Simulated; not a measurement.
# Magnetic state of EuZn2P2 from several starts

Does EuZn2P2 prefer parallel or opposed moments?

Main program and level: unnamed code; PBE with U = 6 eV on Eu f; plane-wave spin-polarised DFT, collinear, default PAW files, self-consistent single point.

Experimental background.

For EuZn2P2, trigonal anti-La2O3 (CaAl2Si2) type (Sn-flux-grown single crystal), “Dipolar Magnetic Interactions and A-type Antiferromagnetic Order in the Zintl Phase Insulator EuZn2P2” (2022, arxiv:2203.12739) gives, by magnetisation versus field: moment (saturation moment per Eu, both field directions) 7 μB [saturation moment in the field-polarised state, not the zero-field ordered moment].

Most raw output is cut from this account.

In doubt: couplings from runs with rigid moments are approximate, which bears on exchange couplings and what follows from them.

## 1. The starting structure

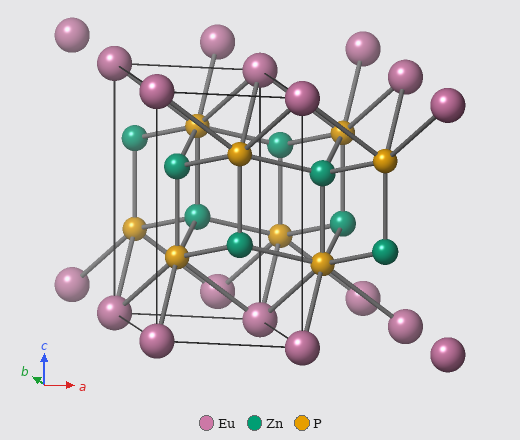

The starting structure, seen slightly off an axis (europium pink, zinc teal, phosphorus orange). 2×2×1 cells are drawn. Bonds to atoms that aren't drawn are left out. Some periodic images of atoms are drawn too.

## 2. Run 1 (ferro +)

A self-consistent run from these starting moments shows which magnetic state they lead to.

All moments start parallel, the simplest order.

Contents of input.yaml:

```yaml
crystal:
  lattice:
    - [4.0641881185, 0.0, 0.0]
    - [-2.0320940593, 3.5196901564, 0.0]
    - [0.0, 0.0, 6.91072704]
  atoms:
    - { symbol: Eu, position: [0.0, 0.0, 0.0], spin: 7.0 }
    - { symbol: Zn, position: [0.66666667, 0.33333333, 0.36594143] }
    - { symbol: Zn, position: [0.33333333, 0.66666667, 0.63405857] }
    - { symbol: P, position: [0.66666667, 0.33333333, 0.72976618] }
    - { symbol: P, position: [0.33333333, 0.66666667, 0.27023382] }
magnetization:
  spin_polarized: true
kpoints:
  mp_grid: { grid: [12, 12, 8] }
hamiltonian:
  xc: pbe
  hubbard: { sites: [{ species: Eu, l: f, u_eff: 6.0 }] }
scf:
  occupations: { method: fermi_dirac, width: 0.1 }
checkpoint:
  write: ground.run
  compress: false
  write_wavefunctions: false
  write_every: 100000
```

On the command line:

```
dft run input.yaml --threads 4 --pin off --max-ram 8192MiB --backend cpu --events-out ev --progress --plain --runs-dir out
```

Run time: 31 s. Hardware: 4 threads of Arm Neoverse V2, shared host; peak memory 1.1 GiB.

Site moment by atom:

| atom | site moment (μB) |
| --- | --- |
| Eu1 | 6.86 |
| Zn2 | 0.00 |
| Zn3 | 0.00 |
| P4 | -0.03 |
| P5 | -0.03 |

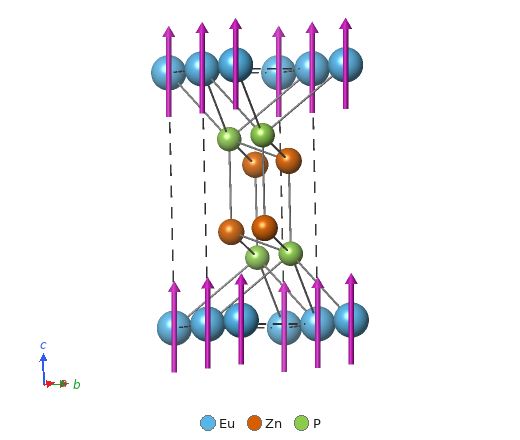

Site moment as arrows, the longest 6.86 μB. Up and down stand for the sign. Arrows give size and sign along the axis of quantisation, drawn up and down the page. Bonds to atoms that aren't drawn are left out. 2×1×1 cells are drawn. Some periodic images of atoms are drawn too.

The run ends ferromagnetic, with moments up to 6.86 μB.

## 3. Order 2, typed as antiferro q=(0,1/2,0) +−

Wavevectors q are in fractions of the reciprocal vectors of the first cell as typed.

Now an order with opposed moments, at the same cutoff and smearing.

The cell is doubled to 10 atoms to hold this order.

input.yaml, the sections that differ from step 2:

```yaml
crystal:
  lattice:
    - [4.0641881185, 0.0, 0.0]
    - [-4.0641881186, 7.0393803128, 0.0]
    - [0.0, 0.0, 6.91072704]
  atoms:
    - { symbol: Eu, position: [0.0, 0.0, 0.0], spin: 7.0 }
    - { symbol: Eu, position: [0.0, 0.5, 0.0], spin: -7.0 }
    - { symbol: Zn, position: [0.66666667, 0.166666665, 0.36594143] }
    - { symbol: Zn, position: [0.66666667, 0.666666665, 0.36594143] }
    - { symbol: Zn, position: [0.33333333, 0.333333335, 0.63405857] }
    - { symbol: Zn, position: [0.33333333, 0.833333335, 0.63405857] }
    - { symbol: P, position: [0.66666667, 0.166666665, 0.72976618] }
    - { symbol: P, position: [0.66666667, 0.666666665, 0.72976618] }
    - { symbol: P, position: [0.33333333, 0.333333335, 0.27023382] }
    - { symbol: P, position: [0.33333333, 0.833333335, 0.27023382] }
kpoints:
  mp_grid: { grid: [12, 6, 8] }
output:
  write_density: true
  write_potential: true
  elf: true
  volumetric_format: npy
# magnetization, hamiltonian, scf, checkpoint: as in step 2
```

Elapsed: 4 min, on 4 threads; peak memory 3.7 GiB.

Site moment by atom:

| atom | site moment (μB) |
| --- | --- |
| Eu1 | 6.85 |
| Eu2 | -6.85 |
| Zn3 | 0.00 |
| Zn4 | 0.00 |
| Zn5 | 0.00 |
| Zn6 | 0.00 |
| P7 | -0.01 |
| P8 | 0.01 |
| P9 | 0.01 |
| P10 | -0.01 |

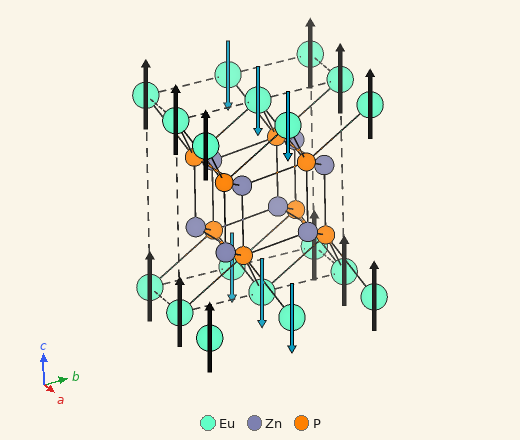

Site moment as arrows, the longest 6.85 μB. Up and down stand for the sign. Arrows give size and sign along the axis of quantisation, drawn up and down the page. The two directions have two colours. Bonds to atoms that aren't drawn are left out. 2×1×1 cells are drawn. Some periodic images of atoms are drawn too.

The run ends antiferromagnetic, with moments up to 6.85 μB, 1.19 meV an atom above the first run in free energy.

## 4. The states side by side

Lowest of the starts tried; no proof of the ground state. Ranking, by row:

| typed order | final state | order kept | energy over the lowest (meV an atom) | energy (meV a magnetic atom) | largest moment (μB) | net moment (μB a cell) | atoms |
| --- | --- | --- | --- | --- | --- | --- | --- |
| ferro + | ferromagnetic | yes | 0 | 0 | 6.857 | 7 | 5 |
| antiferro q=(0,1/2,0) +- | antiferromagnetic | yes | 1.187 | 5.933 | 6.855 | 0 | 10 |

## 5. What came out

* lowest state found: ferromagnetic (typed ferro +)
* largest site moment in that state: 6.86 μB
* net moment a cell in that state: 7 μB
* next state: antiferromagnetic, 5.93 meV a magnetic atom higher

**Reading.** Of the runs that finished, the ferromagnetic state from the start «ferro +» lies lowest, with moments up to 6.86 μB, 5.9 meV a magnetic atom below the next, an antiferromagnetic state. The moments on Eu change by no more than 1 % between the orders, so they keep their size. A coupling run on the lowest state with moments reads a negative rotation (-0.077 meV a cell at q = (0.00, 0.00, -0.50) of its cell, a point of a coarse mesh), so another order, collinear or not, may lie lower; for orders in the ranking the self-consistent energies outweigh this reading.

Caveats: Only 2 distinct collinear end states were compared; further patterns, canted and longer-period orders are not in the ranking. Computed site moments are spin alone, and a bulk measurement is set against the net moment of the parallel state; measured ones hold the orbital part as well. The cell is a computed entry of a database, at its computed volume; whether it is the phase that this substance takes at low temperature was not checked, so the results belong to this structure alone. The 4f shell is half filled, so it carries no orbital moment to first order.

Calculation against experiment:

| quantity | measured | PBE with U = 6 eV on Eu f |
| --- | --- | --- |
| moment (net of the parallel state, a Eu) (μB) | 7 | 7.00 (-0.0 %) |

Measured values from arxiv:2203.12739 (2022).

How well it matches: The moment matches within 0.05 %. No cell relaxation is part of this session.

[Logs and program files are shortened in this print: banners, set-up blocks, solver, clock and traceback lines can be left out without a mark of their own.]

[Logs are printed without paths, hosts, clocks, repeated set-up lines and the standing remarks that a program may print on its own settings, such as how far it seeks lower states.]

[Hosts, paths, dates, database ids (printed as entryN), source tags and the programs' standing remarks are cut or masked in the printed files.]

[Where a cell is said to come from a database of computed structures, the database is the Materials Project.]
